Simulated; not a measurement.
# Electron bands of AgCl by LDA and r²SCAN

Chlorargyrite (AgCl) (space group Fm3̄m, No. 225), a = 5.354 Å. The same cell and path were run with LDA and r²SCAN. Each set has its zero at its own valence-band top.

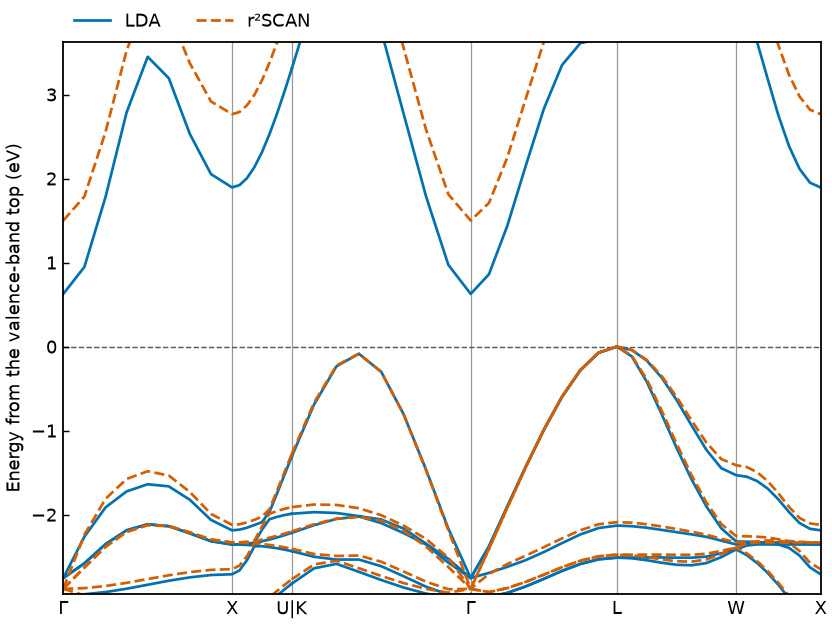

| functional | gap on the path (eV) | smallest vertical gap (eV) | valence top | conduction bottom |
| --- | --- | --- | --- | --- |
| LDA | 0.63 | 3.14 | L | Γ |
| r²SCAN | 1.50 | 4.00 | L | Γ |

r²SCAN gives the widest gap on this path, 1.50 eV, and LDA the narrowest, 0.63 eV: 0.87 eV apart. Both band edges stay at the same points. The run leaves out spin–orbit coupling, which splits some of these bands by up to a few tenths of an eV.

Unless a measurement is named, the values are calculated.

Wall times of the underlying runs (AgCl, 2 atoms, k-mesh 8×8×8), all on 2 threads of Arm Neoverse V2, shared host:

| run | level | cutoff | dense mesh | wall time |
| --- | --- | --- | --- | --- |
| cell relaxation | LDA | 420 eV | – | 1.3 s |
| SCF, dense-mesh levels and bands, from a saved state | LDA | 420 eV | 22×22×22 | 4.1 s |
| SCF | r2SCAN | 500 eV | – | 1.6 s |
| SCF, dense-mesh levels and bands, from a saved state | r2SCAN | 500 eV | 18×18×18 | 4.8 s |
